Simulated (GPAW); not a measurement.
# O K edge of the forms of NaHO

How far does the O K near-edge structure depend on which form of NaHO is probed?

Each spectrum comes from a core-hole supercell calculation (GPAW, LDA, full core hole (charged cell), supercells with 6.3 to 6.6 Å between holes, Gaussian full width 0.9 eV up to 4 eV, rising linearly to 3.5 eV at 25 eV). Logs are left out.

### 1. The absorbers

| crystal | absorber's surroundings | own zero (eV) | rising edge (eV) | first and strongest maxima up to 24 eV above its own zero, eV (height) |
| --- | --- | --- | --- | --- |
| NaHO (P2_1) | 1 H at 0.97 Å, 3 Na at 2.30 to 2.38 Å and 2 Na at 2.46 to 2.49 Å (6-fold, site symmetry 1) | 526.4 | 527.5 | 1.5 eV (0.88), 4.0 eV (2.36), 5.5 eV (2.20), 13.2 eV (0.96) and 20.1 eV (1.09) |
| NaHO (Cmcm) | 1 H at 0.97 Å, 1 Na at 2.28 Å and 4 Na at 2.40 Å (distorted octahedral, site symmetry m2m) | 526.0 | 526.4 | 1.0 eV (1.56), 4.7 eV (1.63), 6.4 eV (1.74) and 13.7 eV (1.30) |

Volume per atom: 9.66 Å³ (P2_1) and 10.26 Å³ (Cmcm).

The rising edge is the photon energy at which the scaled intensity first reaches 0.6 (total-energy differences plus the lowest empty eigenvalue of the charged cell, less 8.8 eV, the free-atom term for the hole's spin); it carries a common error. In the free atom LDA prices this hole about 4 eV below PBE, which is itself good to a few eV.

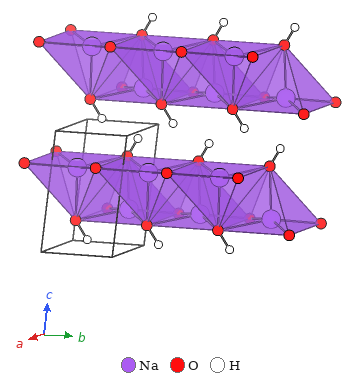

NaHO (P2_1) (sodium purple, oxygen red, hydrogen white). 1×3×2 cells are drawn. Some periodic images of atoms are drawn too.

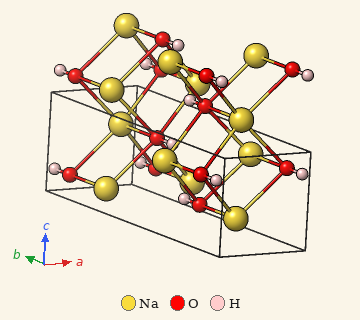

NaHO (Cmcm) (sodium yellow, oxygen red, hydrogen pink). 1×1×2 conventional cells are drawn. Some periodic images of atoms are drawn too.

### 2. The spectra

Energy from 526.0 eV, the lowest zero; each curve has a mean of 1 over its first 20 eV:

| E (eV) | NaHO P2_1 | NaHO Cmcm |
| --- | --- | --- |
| -2.0 | 0.00 | 0.00 |
| -0.5 | 0.00 | 0.01 |
| 1.0 | 0.26 | 1.56 |
| 2.5 | 0.68 | 1.02 |
| 4.0 | 2.00 | 1.34 |
| 5.5 | 2.07 | 1.41 |
| 7.0 | 1.58 | 1.46 |
| 8.5 | 0.69 | 0.58 |
| 10.0 | 0.51 | 0.50 |
| 11.5 | 0.68 | 0.80 |
| 13.0 | 0.89 | 1.17 |
| 14.5 | 0.85 | 1.14 |
| 16.0 | 0.66 | 0.80 |
| 17.5 | 0.66 | 0.88 |
| 19.0 | 0.91 | 0.99 |
| 20.5 | 1.08 | 0.92 |
| 22.0 | 0.96 | 0.81 |
| 23.5 | 0.82 | 0.65 |
| 25.0 | 0.75 | 0.53 |
| 26.5 | 0.65 | 0.47 |
| 28.0 | 0.53 | 0.44 |
| 29.5 | 0.50 | 0.46 |
| 31.0 | 0.56 | 0.51 |

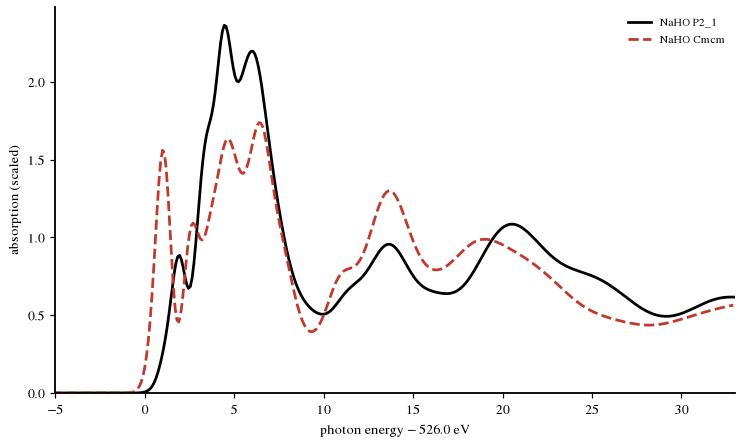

The O K edges.

### 3. Reading

After the best relative shift (up to 4 eV allowed) the shapes differ by 34 % r.m.s. (of the curve's own r.m.s. level). Between 0 and 20 eV on the axis shown, they part most near 1.0 eV, where NaHO (Cmcm) is higher by 1.3. The rising edges span 1.1 eV, lowest for NaHO (Cmcm). The computed edges of the forms differ. How much of a difference is left by the finite cells wasn't tested for these crystals. A K edge sees empty p states on the absorber.

 Lifetime broadening is put in by hand, and intensities beyond about 20 eV depend on it. Meshes are coarse enough for small ripples in NaHO (P2_1) and NaHO (Cmcm). Some cells keep the holes under 6.5 Å apart, so shapes are probably not fully converged. The structures are entries of the Materials Project (computed), used as given.

Wall times in the study that this comes from, which may hold more runs than are used here (GPAW, LDA, NaHO, cutoff 500 eV), on shared hosts:

| run | atoms | k-mesh | spectrum's k-mesh | empty bands | core hole | hardware | wall time |
| --- | --- | --- | --- | --- | --- | --- | --- |
| SCF | 6 | 8×8×7 | – | – | – | 4 MPI ranks of Arm Neoverse V1 | 31 s |
| SCF | 24 | 3×3×3 | – | – | – | 4 MPI ranks of Arm Neoverse V1 | 52 s |
| core-level spectrum | 24 | 3×3×3 | 4×4×4 | 149 | FCH | 4 MPI ranks of Arm Neoverse V1 | 5.7 min |
| SCF | 6 | 8×7×5 | – | – | – | 4 MPI ranks of Arm Neoverse V2 | 20 s |
| SCF | 24 | 3×3×3 | – | – | – | 4 MPI ranks of Arm Neoverse V2 | 47 s |
| core-level spectrum | 24 | 3×3×3 | 4×4×3 | 141 | FCH | 4 MPI ranks of Arm Neoverse V2 | 4.6 min |

[Hosts, paths, dates, database ids (printed as entryN), source tags and the programs' standing remarks are cut or masked in the printed files.]
